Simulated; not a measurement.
# Na2HgH4: one candidate of a structure search

The task: take a trial cell of Na2HgH4 to zero force and stress.

Computed with an electronic-structure code (DFT PBE, scalar-relativistic, plane waves, PAW, unless a step's input says otherwise).

**1. The structure to begin with**

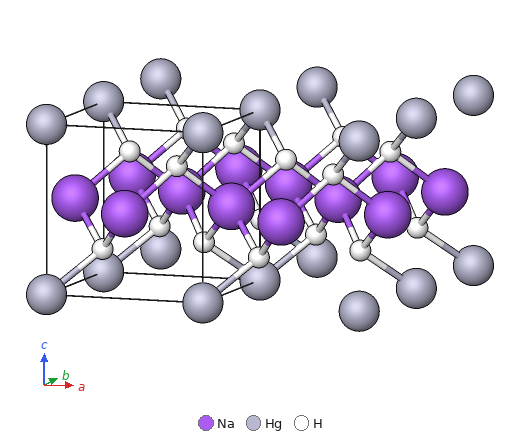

Start, viewed slightly off an axis; sodium purple, mercury light grey, hydrogen white. 2×2×1 cells are drawn. Atoms on the faces are drawn again on the opposite ones.

As a file:

```cif
data_structure
_symmetry_space_group_name_H-M 'P 1'
_symmetry_Int_Tables_number 1
_cell_length_a 4.5615
_cell_length_b 4.5615
_cell_length_c 4.7144
_cell_angle_alpha 90.000
_cell_angle_beta 90.000
_cell_angle_gamma 90.000
_cell_volume 98.09
loop_
_atom_site_label
_atom_site_type_symbol
_atom_site_fract_x
_atom_site_fract_y
_atom_site_fract_z
_atom_site_occupancy
Na1 Na 0.00000 0.50000 0.50000 1
Na2 Na 0.50000 0.00000 0.50000 1
Hg1 Hg 0.00000 0.00000 0.00000 1
H1 H 0.73767 0.73767 0.24476 1
H2 H 0.26233 0.26233 0.24476 1
H3 H 0.26233 0.73767 0.75524 1
H4 H 0.73767 0.26233 0.75524 1
```

The cell is invented: species swapped into a database cell of ZnGa2S4 (P-42m, No. 111), with Hg on the Zn sites, Na on the Ga sites and H on the S sites. The dimensions are guesses.

**2. The guess as it stands, on a coarse mesh**

input.yaml reads:

```yaml
crystal:
  lattice:
    - [4.5614831, 0.0, 0.0]
    - [0.0, 4.5614831, 0.0]
    - [0.0, 0.0, 4.71442797]
  atoms:
    - { symbol: Na, position: [0.0, 0.5, 0.5] }
    - { symbol: Na, position: [0.5, 0.0, 0.5] }
    - { symbol: Hg, position: [0.0, 0.0, 0.0] }
    - { symbol: H, position: [0.73767459, 0.73767459, 0.24475607] }
    - { symbol: H, position: [0.26232541, 0.26232541, 0.24475607] }
    - { symbol: H, position: [0.26232541, 0.73767459, 0.75524393] }
    - { symbol: H, position: [0.73767459, 0.26232541, 0.75524393] }
basis:
  ecutwfc: 420
kpoints:
  mp_grid: { grid: [4, 4, 4] }
hamiltonian:
  xc: pbe
scf:
  occupations: { method: gaussian, width: 0.1 }
  lower_state_search: "off"
output:
  forces: true
  stress: true
  eigenvalues: true
```

Run with:

```
> dft run input.yaml --threads 1 --pin off --max-ram 2048MiB --backend cpu --events-out ev --progress --plain --runs-dir out
```

Standard output, shortened:

```text
Warning: RAYON_NUM_THREADS=1 ignored (pool sized by the plan → 1); use --threads N
[...]
Pseudopotentials: kind: paw
Pseudopotential: Na, paw, valence charge 9, recommended cutoff 420 eV (normal), Na.paw
Pseudopotential: Hg, paw, valence charge 20, recommended cutoff 420 eV (normal), Hg.paw
Pseudopotential: H, paw, valence charge 1, recommended cutoff 420 eV (normal), H.paw
Functional definition: PBE
[...]
Crystal: 7 atoms, lattice volume = 98.094 Å³
Basis set: ecut = 420 eV, 1895 PW (Γ), exchange–correlation on 64×64×64 points (8 copies of the dense FFT grid, shifted against one another)
Bands: 28, of which v1, the nominal top of the filled ones, is band 21 counted from 1 (20 counted from 0)
Symmetry: 8 space group operations
[...]
Free energy (F): -16848.407325 eV
[...]
E sigma→0 (E₀):  -16848.407325 eV
Fermi energy:    3.775127 eV
[...]
--- Forces (eV/Å), atoms counted from 1 ---
  atom   1  Na     0.00000000     0.00000000     0.00000000
  atom   2  Na    -0.00000000     0.00000000     0.00000000
  atom   3  Hg    -0.00000000     0.00000000     0.00000000
  atom   4  H      0.64620758     0.64620758    -0.98352304
  atom   5  H     -0.64620758    -0.64620758    -0.98352304
  atom   6  H     -0.64620758     0.64620758     0.98352304
  atom   7  H      0.64620758    -0.64620758     0.98352304
[...]
--- Stress (GPa, compression-positive) ---
        2.520259       0.000000       0.000000
        0.000000       2.520259      -0.000000
        0.000000      -0.000000       1.100214
  P = ⅓ Tr σ = 2.0469 GPa (20.469 kbar)
--- Band table (eV; the first three rows and the last of 18) ---
[... band rows left out ...]
[...]
```

It took 3 s on 1 thread of Intel Xeon Platinum 8275CL at 3.00GHz (Skylake/Cascade Lake), shared host; peak memory 0.39 GiB.

Read-out: pressure 2.0 GPa, largest force 1.34 eV/Å, gap on this mesh 1.56 eV. A guess like this is first relaxed loosely on the coarse mesh.

**3. A loose first relaxation**

input.yaml: that of step 2 with these lines changed.

```diff
@@ -26 +26,6 @@
   eigenvalues: true
+relax:
+  adjacent_minimum: "off"
+  f_tol: 0.04
+  max_steps: 70
+  cell: { stress_tol: 0.4 }
```

Run with:

```
> dft run input.yaml --threads 1 --pin off --max-ram 2048MiB --backend cpu --events-out ev --progress --plain --runs-dir out
```

Standard output:

```text
Warning: RAYON_NUM_THREADS=1 ignored (pool sized by the plan → 1); use --threads N
Engine: dft, x86_64-unknown-linux-gnu
Pseudopotentials: kind: paw
Pseudopotential: Na, paw, valence charge 9, recommended cutoff 420 eV (normal), Na.paw
Pseudopotential: Hg, paw, valence charge 20, recommended cutoff 420 eV (normal), Hg.paw
Pseudopotential: H, paw, valence charge 1, recommended cutoff 420 eV (normal), H.paw
Functional definition: PBE
  parameter kappa = 0.804
  parameter beta = 0.06672455060314922
  exchange = pbe_x(kappa = kappa, mu = beta*pi^2/3)
  correlation = pbe_c(beta = beta)
Crystal: 7 atoms, lattice volume = 98.094 Å³
Basis set: ecut = 420 eV, 1895 PW (Γ), exchange–correlation on 64×64×64 points (8 copies of the dense FFT grid, shifted against one another)
Bands: 28, of which v1, the nominal top of the filled ones, is band 21 counted from 1 (20 counted from 0)
Symmetry: 8 space group operations
Space group: P-42m (ITA 111), of the structure as read, at distance tolerance 4.6e-5 Å
k-points: 18 of 64 (time reversal used)
Non-local potential: Na, projectors of the file, l = 0: 3, l = 1: 2, l = 2: 1
Non-local potential: Hg, projectors of the file, l = 0: 3, l = 1: 2, l = 2: 2, l = 3: 1
Non-local potential: H, projectors of the file, l = 0: 2, l = 1: 1
PAW form: soft (Blöchl's): semilocal exchange-correlation on the pseudo side does not see the compensation charge
PAW one-centre angular grid: Na, 110 points (default); XC on 64 Gauss nodes
PAW one-centre angular grid: Hg, 590 points (default); XC on 64 Gauss nodes
PAW one-centre angular grid: H, 110 points (default); XC on 64 Gauss nodes
Initial density: superposition of atomic densities (neutral atoms: chi_scale 0, normalization atom), corrected by the library's trained network
Initial wavefunctions: pseudopotential atomic-orbital guess
Functional: x = pbe(κ = 0.804, μ = 0.2195149727645171), c = pbe(β = 0.06672455060314922)
SCF iter   1: F=—  HF=-16848.408011 eV  |F-HF|=—  |Δ(HF+E_count)|=         —  Δρ=3.05e-3  dr2=1.28e-2  ethr=1.77e-3  ⟨swp⟩=6.7  Hψ=2180  notcnv=0
preconditioner: auto → Resta (q_TF=auto, 2.369 Å⁻¹)  ε∞=3.2  [insulator: Δε(μ)=1.550 eV  Ē_g=10.715 eV  σ=0.100 eV  W_gap=1.00  n_scr=26 (ndim 8)  ℏωp=15.9 eV  f_vac=0.059  D(μ)=0.00/eV (n_scr^D=0)  ε∞_Penn≈3.2]
SCF iter   2: F=—  HF=-16848.406916 eV  |F-HF|=—  |Δ(HF+E_count)|=   1.10e-3  Δρ=1.49e-3  dr2=3.46e-3  ethr=3.04e-5  ⟨swp⟩=1.1  Hψ=649  notcnv=0
SCF iter   3: F=—  HF=-16848.407189 eV  |F-HF|=—  |Δ(HF+E_count)|=   2.73e-4  Δρ=3.58e-4  dr2=1.73e-4  ethr=8.24e-6  ⟨swp⟩=2.0  Hψ=535  notcnv=0
SCF iter   4: F=—  HF=-16848.407317 eV  |F-HF|=—  |Δ(HF+E_count)|=   1.28e-4  Δρ=1.22e-4  dr2=2.78e-5  ethr=4.12e-7  ⟨swp⟩=2.8  Hψ=771  notcnv=0
SCF iter   5: F=—  HF=-16848.407324 eV  |F-HF|=—  |Δ(HF+E_count)|=   7.55e-6  Δρ=3.21e-5  dr2=1.40e-6  ethr=6.61e-8  ⟨swp⟩=2.0  Hψ=622  notcnv=0
SCF iter   6: F=-16848.407325 eV  HF=-16848.407325 eV  |F-HF|=8.39e-9  |Δ(HF+E_count)|=   4.70e-7  Δρ=8.79e-6  dr2=8.00e-8  ethr=2.38e-10  ⟨swp⟩=7.4  Hψ=2426  notcnv=0
SCF 1 converged in 6 iterations: F = -16848.407325 eV  dr2 = 8.00e-8
relax step   1: F+E_penalty+E_count = -16848.40732482 eV  Δ(F+E_penalty+E_count) = +0.000e0 eV  max|allowed force component| = 9.835e-1 eV/Å  Δτ_max = 0.0000 Å  P = +2.047 GPa  Ω = 98.094 Å³  (6 SCF iters, dr2 threshold 1.00e-7 eV, accepted)
Crystal: 7 atoms, lattice volume = 100.754 Å³
Basis set: ecut = 420 eV, 1959 PW (Γ), exchange–correlation on 64×64×64 points (8 copies of the dense FFT grid, shifted against one another)
Initial density: handed on by an earlier stage of this run
Initial wavefunctions: those handed on with the density
iter 1 solved again at ethr=7.09e-4 eV; its pass at ethr=3.10e-3 eV (dr2=2.98e-1 eV) is discarded
SCF iter   1: F=—  HF=-16849.313556 eV  |F-HF|=—  |Δ(HF+E_count)|=         —  Δρ=1.53e-2  dr2=2.98e-1  ethr=7.09e-4  ⟨swp⟩=1.1  Hψ=2655  notcnv=0
preconditioner: auto → Resta (q_TF=auto, 2.358 Å⁻¹)  ε∞=3.0  [insulator: Δε(μ)=2.654 eV  Ē_g=11.101 eV  σ=0.100 eV  W_gap=1.00  n_scr=26 (ndim 8)  ℏωp=15.7 eV  f_vac=0.113  D(μ)=0.00/eV (n_scr^D=0)  ε∞_Penn≈3.0]
SCF iter   2: F=—  HF=-16849.243661 eV  |F-HF|=—  |Δ(HF+E_count)|=   6.99e-2  Δρ=8.00e-3  dr2=8.38e-2  ethr=7.09e-4  ⟨swp⟩=2.0  Hψ=629  notcnv=0
SCF iter   3: F=—  HF=-16849.218351 eV  |F-HF|=—  |Δ(HF+E_count)|=   2.53e-2  Δρ=6.20e-4  dr2=4.39e-4  ethr=1.99e-4  ⟨swp⟩=2.0  Hψ=683  notcnv=0
SCF iter   4: F=—  HF=-16849.218606 eV  |F-HF|=—  |Δ(HF+E_count)|=   2.56e-4  Δρ=2.63e-4  dr2=9.83e-5  ethr=1.05e-6  ⟨swp⟩=2.7  Hψ=1066  notcnv=0
SCF iter   5: F=—  HF=-16849.218648 eV  |F-HF|=—  |Δ(HF+E_count)|=   4.18e-5  Δρ=7.48e-5  dr2=6.84e-6  ethr=2.34e-7  ⟨swp⟩=2.4  Hψ=724  notcnv=0
SCF iter   6: F=-16849.218652 eV  HF=-16849.218651 eV  |F-HF|=7.65e-7  |Δ(HF+E_count)|=   2.56e-6  Δρ=2.14e-5  dr2=4.83e-7  ethr=1.67e-9  ⟨swp⟩=8.4  Hψ=2323  notcnv=0
SCF 2 converged in 6 iterations: F = -16849.218652 eV  dr2 = 4.83e-7
relax step   2: F+E_penalty+E_count = -16849.21865150 eV  Δ(F+E_penalty+E_count) = -8.113e-1 eV  max|allowed force component| = 3.557e-1 eV/Å  Δτ_max = 0.1950 Å  P = +2.487 GPa  Ω = 100.754 Å³  energy of the carried Pulay correction = -1.468e-3 eV  (6 SCF iters, dr2 threshold 7.00e-7 eV, accepted)
Crystal: 7 atoms, lattice volume = 110.717 Å³
Basis set: ecut = 420 eV, 2147 PW (Γ), exchange–correlation on 64×64×64 points (8 copies of the dense FFT grid, shifted against one another)
iter 1 solved again at ethr=7.71e-4 eV; its pass at ethr=3.10e-3 eV (dr2=3.24e-1 eV) is discarded
SCF iter   1: F=—  HF=-16849.610336 eV  |F-HF|=—  |Δ(HF+E_count)|=         —  Δρ=1.39e-2  dr2=3.24e-1  ethr=7.71e-4  ⟨swp⟩=1.0  Hψ=2882  notcnv=0
preconditioner: auto → Resta (q_TF=auto, 2.321 Å⁻¹)  ε∞=2.8  [insulator: Δε(μ)=3.231 eV  Ē_g=11.152 eV  σ=0.100 eV  W_gap=1.00  n_scr=26 (ndim 8)  ℏωp=15.0 eV  f_vac=0.184  D(μ)=0.00/eV (n_scr^D=0)  ε∞_Penn≈2.8]
SCF iter   2: F=—  HF=-16849.528818 eV  |F-HF|=—  |Δ(HF+E_count)|=   8.15e-2  Δρ=6.93e-3  dr2=6.52e-2  ethr=7.71e-4  ⟨swp⟩=2.0  Hψ=659  notcnv=0
SCF iter   3: F=—  HF=-16849.511170 eV  |F-HF|=—  |Δ(HF+E_count)|=   1.76e-2  Δρ=1.37e-3  dr2=2.55e-3  ethr=1.55e-4  ⟨swp⟩=2.1  Hψ=829  notcnv=0  defer=11
SCF iter   4: F=—  HF=-16849.510805 eV  |F-HF|=—  |Δ(HF+E_count)|=   3.64e-4  Δρ=3.26e-4  dr2=1.60e-4  ethr=6.06e-6  ⟨swp⟩=2.0  Hψ=713  notcnv=0  defer=11
SCF iter   5: F=—  HF=-16849.511058 eV  |F-HF|=—  |Δ(HF+E_count)|=   2.52e-4  Δρ=8.57e-5  dr2=7.53e-6  ethr=3.82e-7  ⟨swp⟩=2.0  Hψ=625  notcnv=0  defer=11
SCF iter   6: F=-16849.511067 eV  HF=-16849.511066 eV  |F-HF|=4.52e-7  |Δ(HF+E_count)|=   8.84e-6  Δρ=1.95e-5  dr2=3.35e-7  ethr=1.67e-9  ⟨swp⟩=9.8  Hψ=2380  notcnv=0
SCF 3 converged in 6 iterations: F = -16849.511067 eV  dr2 = 3.35e-7
relax step   3: F+E_penalty+E_count = -16849.51106688 eV  Δ(F+E_penalty+E_count) = -2.924e-1 eV  max|allowed force component| = 1.365e-1 eV/Å  Δτ_max = 0.1590 Å  P = +2.294 GPa  Ω = 110.717 Å³  energy of the carried Pulay correction = -6.634e-3 eV  (6 SCF iters, dr2 threshold 7.00e-7 eV, accepted)
[... 11 lines left out ...]
relax step   4: F+E_penalty+E_count = -16849.61766906 eV  Δ(F+E_penalty+E_count) = -1.066e-1 eV  max|allowed force component| = 6.660e-2 eV/Å  Δτ_max = 0.0242 Å  P = -0.212 GPa  Ω = 120.249 Å³  energy of the carried Pulay correction = -1.114e-2 eV  (6 SCF iters, dr2 threshold 7.00e-7 eV, accepted)
[... 11 lines left out ...]
relax step   5: F+E_penalty+E_count = -16849.64015245 eV  Δ(F+E_penalty+E_count) = -2.248e-2 eV  max|allowed force component| = 5.685e-2 eV/Å  Δτ_max = 0.0638 Å  P = -0.110 GPa  Ω = 123.030 Å³  energy of the carried Pulay correction = -1.238e-2 eV  (6 SCF iters, dr2 threshold 7.00e-7 eV, accepted)
[... 10 lines left out ...]
relax step   6: F+E_penalty+E_count = -16849.64593010 eV  Δ(F+E_penalty+E_count) = -5.778e-3 eV  max|allowed force component| = 7.336e-4 eV/Å  Δτ_max = 0.0264 Å  P = -0.063 GPa  Ω = 121.140 Å³  energy of the carried Pulay correction = -1.154e-2 eV  (5 SCF iters, dr2 threshold 2.02e-7 eV, accepted)
[... 12 lines left out ...]
relax step   7: F+E_penalty+E_count = -16849.68738761 eV  Δ(F+E_penalty+E_count) = -4.146e-2 eV  max|allowed force component| = 1.119e-3 eV/Å  Δτ_max = 0.0000 Å  P = +0.385 GPa  Ω = 121.140 Å³  stress off target by 6.06e-1 GPa  SCF on the basis re-selected at this cell (its energy is not comparable with the rows above)  (7 SCF iters)
[... 11 lines left out ...]
relax step   8: F+E_penalty+E_count = -16849.69542402 eV  Δ(F+E_penalty+E_count) = -8.036e-3 eV  max|allowed force component| = 2.261e-3 eV/Å  Δτ_max = 0.0108 Å  P = +0.148 GPa  Ω = 123.085 Å³  energy of the carried Pulay correction = -9.327e-4 eV  (5 SCF iters, dr2 threshold 7.00e-7 eV, accepted)
Basis set: ecut = 420 eV, 2423 PW (Γ), exchange–correlation on 72×72×60 points (8 copies of the dense FFT grid, shifted against one another)
iter 1 solved again at ethr=2.51e-7 eV; its pass at ethr=3.10e-3 eV (dr2=1.05e-4 eV) is discarded
SCF iter   1: F=—  HF=-16849.690144 eV  |F-HF|=—  |Δ(HF+E_count)|=         —  Δρ=2.72e-4  dr2=4.60e-6  ethr=2.51e-7  ⟨swp⟩=3.0  Hψ=3423  notcnv=0
preconditioner: auto → Resta (q_TF=auto, 2.281 Å⁻¹)  ε∞=2.9  [insulator: Δε(μ)=2.665 eV  Ē_g=10.405 eV  σ=0.100 eV  W_gap=1.00  n_scr=26 (ndim 8)  ℏωp=14.2 eV  f_vac=0.236  D(μ)=0.00/eV (n_scr^D=0)  ε∞_Penn≈2.9]
SCF iter   2: F=—  HF=-16849.694674 eV  |F-HF|=—  |Δ(HF+E_count)|=   4.53e-3  Δρ=1.36e-4  dr2=8.73e-7  ethr=1.10e-8  ⟨swp⟩=2.1  Hψ=736  notcnv=0
SCF iter   3: F=—  HF=-16849.696044 eV  |F-HF|=—  |Δ(HF+E_count)|=   1.37e-3  Δρ=6.05e-5  dr2=5.48e-7  ethr=2.08e-9  ⟨swp⟩=2.1  Hψ=691  notcnv=0
SCF iter   4: F=—  HF=-16849.696367 eV  |F-HF|=—  |Δ(HF+E_count)|=   3.23e-4  Δρ=7.42e-6  dr2=1.02e-7  ethr=1.30e-9  ⟨swp⟩=2.0  Hψ=661  notcnv=0
SCF iter   5: F=—  HF=-16849.696368 eV  |F-HF|=—  |Δ(HF+E_count)|=   1.69e-6  Δρ=1.99e-6  dr2=1.08e-8  ethr=2.43e-10  ⟨swp⟩=2.0  Hψ=660  notcnv=0
SCF iter   6: F=-16849.696369 eV  HF=-16849.696369 eV  |F-HF|=4.77e-10  |Δ(HF+E_count)|=   1.22e-7  Δρ=3.63e-7  dr2=3.58e-10  ethr=1.07e-11  ⟨swp⟩=5.3  Hψ=1887  notcnv=0
SCF 9 converged in 6 iterations: F = -16849.696369 eV  dr2 = 3.58e-10
relax step   9: F+E_penalty+E_count = -16849.69636853 eV  Δ(F+E_penalty+E_count) = -9.445e-4 eV  max|allowed force component| = 2.392e-3 eV/Å  Δτ_max = 0.0000 Å  P = +0.146 GPa  Ω = 123.085 Å³  stress off target by 2.35e-1 GPa  SCF on the basis re-selected at this cell (its energy is not comparable with the rows above)  (6 SCF iters)
basis re-selected at this cell: Δ(F+E_penalty+E_count) = -9.445e-4 eV, ΔP = -0.002 GPa vs the last step (what re-selecting the basis moved, of the pressure what is left beyond the Pulay correction that the steps carried, after the strain that the cell walked since its last selection, with what the two solves' SCF thresholds leave and, on support functions, any second-order correction that the steps lacked; it is no measure of the basis error at this ecutwfc). The dense FFT grid was sized anew with the basis: this SCF ran on 36×36×30 points, the steps before it on 36×36×32, so part of this shift can come from that change (see relax.cell in the input reference). This SCF's stress stands 2.35e-1 GPa from its target on what of the cell is left free (relax.cell.stress_tol is 4.00e-1 GPa) and its largest allowed force component is 2.39e-3 eV/Å (relax.f_tol is 4.00e-2 eV/Å): within both
SCF converged after 6 iterations
Free energy (F): -16849.696369 eV
Harris-Foulkes:  -16849.696369 eV  (|F-HF|=4.77e-10)
Internal energy: -16849.696369 eV  (E = F + TS)
E sigma→0 (E₀):  -16849.696369 eV
Fermi energy:    3.180838 eV
--- Per-component energies (eV) ---
  E_band       = -1079.638394
  E_kinetic    = 896.042109
  E_local      = -7041.839693  (includes V_loc(G=0)·N_el)
  E_nonlocal   = 305.710226
  E_hartree    = 2843.942989
  E_xc         = -334.184533
  E_vxc        = -408.724437  (∫ρ·V_xc dr)
  E_paw        = -10470.113941  (= ΣΔE_a)
  E_vpaw       = -518.710116  (= ΣTr[D̂ρ^β])
  E_aug_tail   = -0.003796  (compensation charges beyond the density's cutoff)
  E_ewald      = -3049.249728
  E_smearing   = -0.000000  (= −TS)
  E_closure    = -0.000000  (closes the sum)
  Σ components = -16849.696369   (vs F -16849.696369, Δ=0.00e0)
--- Forces (eV/Å), atoms counted from 1 ---
  atom   1  Na     0.00000000     0.00000000     0.00000000
  atom   2  Na     0.00000000     0.00000000     0.00000000
  atom   3  Hg    -0.00000000     0.00000000     0.00000000
  atom   4  H      0.00239173     0.00239173     0.00169427
  atom   5  H     -0.00239173    -0.00239173     0.00169427
  atom   6  H     -0.00239173     0.00239173    -0.00169427
  atom   7  H      0.00239173    -0.00239173    -0.00169427
  max |Σ_I F_I| component: 7.59e-18 eV/Å
--- Stress (GPa, compression-positive) ---
        0.234882      -0.000000      -0.000000
       -0.000000       0.234882       0.000000
       -0.000000       0.000000      -0.032617
  P = ⅓ Tr σ = 0.1457 GPa (1.457 kbar)
--- Band table (eV; the first three rows and the last of 18) ---
  k-point 0: bands = ["-111.9202", "-60.3548", "-60.3548", "-60.3452", "-49.1660", "-49.1645", "-21.1232", "-21.1232", "-21.0748", "-21.0694", "-21.0594", "-21.0594", "-4.4529", "-4.3462", "-4.3462", "-4.1835", "-3.7636", "-3.7571", "0.8203", "0.8203", "1.8373", "4.5062", "7.0629", "8.3288", "9.3685", "9.9490", "10.0857", "10.0857"]
  k-point 1: bands = ["-111.9202", "-60.3548", "-60.3548", "-60.3453", "-49.1659", "-49.1645", "-21.1231", "-21.1231", "-21.0763", "-21.0706", "-21.0593", "-21.0593", "-4.4811", "-4.3845", "-4.3845", "-3.9162", "-3.7496", "-3.6192", "0.7336", "1.0365", "1.0365", "5.2208", "7.4880", "7.8294", "8.3114", "8.3114", "9.0520", "9.6179"]
  k-point 2: bands = ["-111.9202", "-60.3548", "-60.3548", "-60.3453", "-49.1659", "-49.1645", "-21.1230", "-21.1230", "-21.0779", "-21.0718", "-21.0593", "-21.0593", "-4.4862", "-4.4215", "-4.4215", "-3.8129", "-3.7421", "-3.1872", "-0.3105", "1.2771", "1.2771", "6.4496", "7.0452", "7.3454", "7.3454", "8.1430", "8.4709", "8.7592"]
  k-point 17: bands = ["-111.9202", "-60.3548", "-60.3548", "-60.3453", "-49.1652", "-49.1652", "-21.1331", "-21.1101", "-21.0746", "-21.0746", "-21.0739", "-21.0483", "-4.5100", "-4.4713", "-4.4713", "-3.6919", "-3.6712", "-2.9325", "0.5126", "0.7572", "0.7572", "4.6512", "5.3738", "5.3738", "5.8139", "11.0499", "11.7650", "11.7650"]
--- Relaxed structure (7 steps of the walk, 7 accepted, 2 SCFs on fresh bases) ---
  F+E_penalty+E_count = -16849.69636853 eV   max|allowed force component| = 2.392e-3 eV/Å   (the final SCF, on the basis selected at the relaxed cell)
  cell:  # Å, volume = 123.0854 Å³
    - [5.250418048113217, 1.904873649337324e-34, 0.0]
    - [0.0, 5.250418048113217, 2.4287139029050882e-33]
    - [0.0, 2.5101477971021334e-33, 4.464973173231281]
  atoms:
    - { symbol: Na, position: [1.0865660750787565e-19, 0.5, 0.5] }
    - { symbol: Na, position: [0.5, -8.149245563090811e-19, 0.5] }
    - { symbol: Hg, position: [1.0865660750787565e-19, -8.149245563090812e-19, -2.628289593162011e-19] }
    - { symbol: H, position: [0.7932408001128861, 0.7932408001128861, 0.2181584061130662] }
    - { symbol: H, position: [0.20675919988711405, 0.20675919988711405, 0.2181584061130662] }
    - { symbol: H, position: [0.20675919988711405, 0.7932408001128861, 0.7818415938869336] }
    - { symbol: H, position: [0.7932408001128861, 0.20675919988711405, 0.7818415938869336] }
```

Wall time 35 s (1 thread of Intel Xeon Platinum 8275CL at 3.00GHz (Skylake/Cascade Lake), shared host); peak memory 0.43 GiB.

Step by step:

| step | E - E(step 1) (eV/cell) | largest force component (eV/Å) | pressure (GPa) | volume (Å³) |
| --- | --- | --- | --- | --- |
| 1 | 0.0000 | 0.9835 | 2.05 | 98.09 |
| 2 | -0.8113 | 0.3557 | 2.49 | 100.75 |
| 3 | -1.1037 | 0.1365 | 2.29 | 110.72 |
| 4 | -1.2103 | 0.0666 | -0.21 | 120.25 |
| 5 | -1.2328 | 0.0568 | -0.11 | 123.03 |
| 6 | -1.2386 | 0.0007 | -0.06 | 121.14 |
| 7 | -1.2801 | 0.0011 | 0.38 | 121.14 |
| 8 | -1.2881 | 0.0023 | 0.15 | 123.09 |
| 9 | -1.2890 | 0.0024 | 0.15 | 123.09 |

Step 1 is the start. Steps 7, 9 each repeat the geometry before them on a plane-wave basis chosen anew, so the energy can jump there without any move.

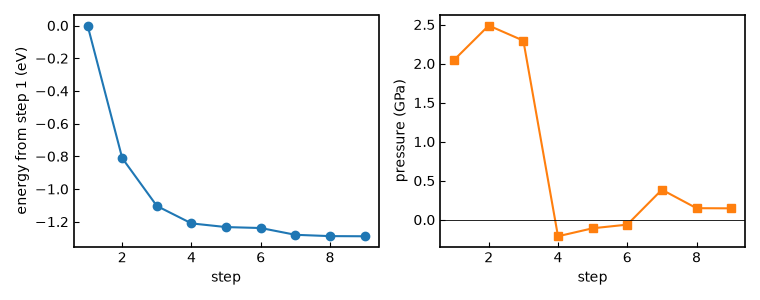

Energy and pressure along the relaxation.

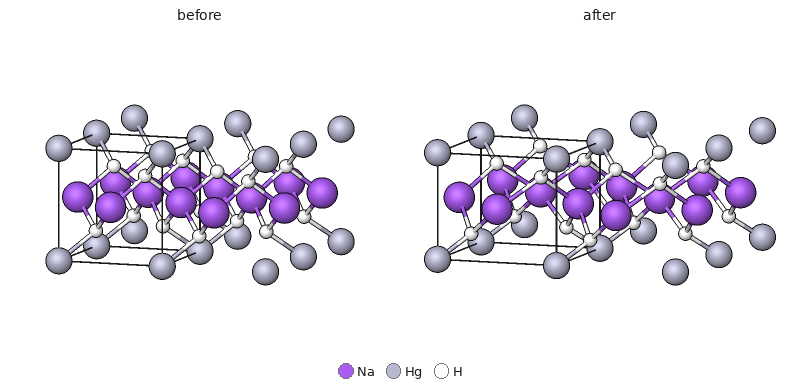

The structure before (left) and after (right) the relaxation, drawn at the same scale.

|  | before | after | change |
| --- | --- | --- | --- |
| a (Å) | 4.561 | 5.250 | +15.1 % |
| b (Å) | 4.561 | 5.250 | +15.1 % |
| c (Å) | 4.714 | 4.465 | -5.3 % |
| volume (Å³/atom) | 14.01 | 17.58 | +25.5 % |
| shortest distance (Å) | 2.014 | 1.818 | -9.7 % |
| space group (0.01 Å) | P-42m | P-42m | same |

The run keeps the 8 symmetry operations of the start, so it could not have lowered the symmetry.

(Part 1 of 2 ends here.)
